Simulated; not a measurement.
In doubt: masses and optical values from hybrid runs of this build are listed as unsure (in some of the runs), which bears on the screening that GW takes from such a start.

The crystal is Sr2Nb2O7 (Cmc2_1).

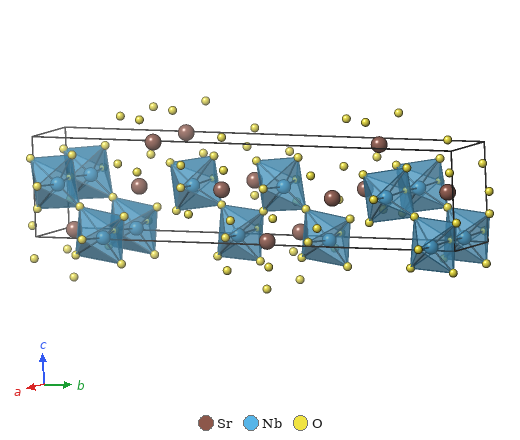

The structure (strontium brown, niobium blue, oxygen yellow). Some periodic images of atoms are drawn too.

```xyz
22
Lattice="1.9665 -13.3630 0.0000 1.9665 13.3630 0.0000 0.0000 0.0000 5.6830" Properties=species:S:1:pos:R:3 pbc="T T T"
Sr    1.9665   -1.3948    3.0410
Sr    1.9665    1.3948    0.1995
Sr    1.9665    5.6537    2.7707
Sr    1.9665   -5.6537    5.6122
Nb    1.9665    9.0695    2.9273
Nb    1.9665   -9.0695    0.0858
Nb    1.9665  -11.8510    3.0400
Nb    1.9665   11.8510    0.1985
O     1.9665   10.8629    1.8841
O     1.9665  -10.8629    4.7256
O     1.9665    7.9624    1.4674
O     1.9665   -7.9624    4.3089
O     1.9665   -1.2645    0.3304
O     1.9665    1.2645    3.1719
O     1.9665  -13.2035    1.6062
O     1.9665   13.2035    4.4477
O     1.9665  -10.4904    1.8024
O     1.9665   10.4904    4.6439
O     1.9665    4.0039    0.2344
O     1.9665   -4.0039    3.0759
O     1.9665   -7.6840    1.3345
O     1.9665    7.6840    4.1760
```

Geometry: measured cell, ions relaxed with LDA. The runs that relaxed it are not among those shown. PAW set soft_2, made with PBE.

Gaps computed with an electronic-structure code without a self-energy: HSE06 4.11 eV and PBE0 4.87 eV.

Q: What gap should G0W0 on HSE06 give (4×4×2 mesh, 414 empty bands, screening to 72 eV, default PAW files)?

About 4.69 eV: on its mesh the run moves the gap from 4.11 eV by +0.58 eV. Among the scalar-relativistic levels given, PBE0 is nearest (+0.18 eV). Bands and cutoff are finite, so the gap is not at the basis limit. The miss can reach some tenths of an eV and take either sign; the mesh is an error of its own. The 4×4×2 mesh is coarse for this cell (its supercell is 11 Å along the shortest edge). The RPA ε∞ on it, from the HSE06 start, is 3.52, 3.78 and 3.80; such meshes misread the long-range screening, most where the gap is narrow. The many-body steps are scalar-relativistic: spin-orbit coupling is not in them.

Run times and hardware (Sr2Nb2O7, 22 atoms, cutoff 420 eV), all on 1 × NVIDIA GB200 (shared by up to 2 runs) with 24 threads of Arm Neoverse V2, shared host:

| run | level | k-mesh | empty bands | screening cutoff | frequencies | wall time |
| --- | --- | --- | --- | --- | --- | --- |
| SCF and bands | HSE06 | 4×4×4 | – | – | – | 37 s |
| G0W0 | HSE06 | 4×4×2 | 414 | 72 eV | contour deformation | 82 s |
| SCF and bands | PBE0 | 4×4×4 | – | – | – | 36 s |

[Paths, hosts, dates, memory and timing lines, banners, echoed tables and standing remarks are left out of the program output.]

[Logs are printed without paths, hosts, clocks, repeated set-up lines and the standing remarks that a program may print on its own settings, such as how far it seeks lower states.]

[Runs of the session that timed out or met a known fault of the program may be left out.]

[Cells called generated may have been cut or substituted from an entry of the Crystallography Open Database or the Materials Project.]

[Hosts, paths, dates, database ids (printed as entryN), source tags and the programs' standing remarks are cut or masked in the printed files.]
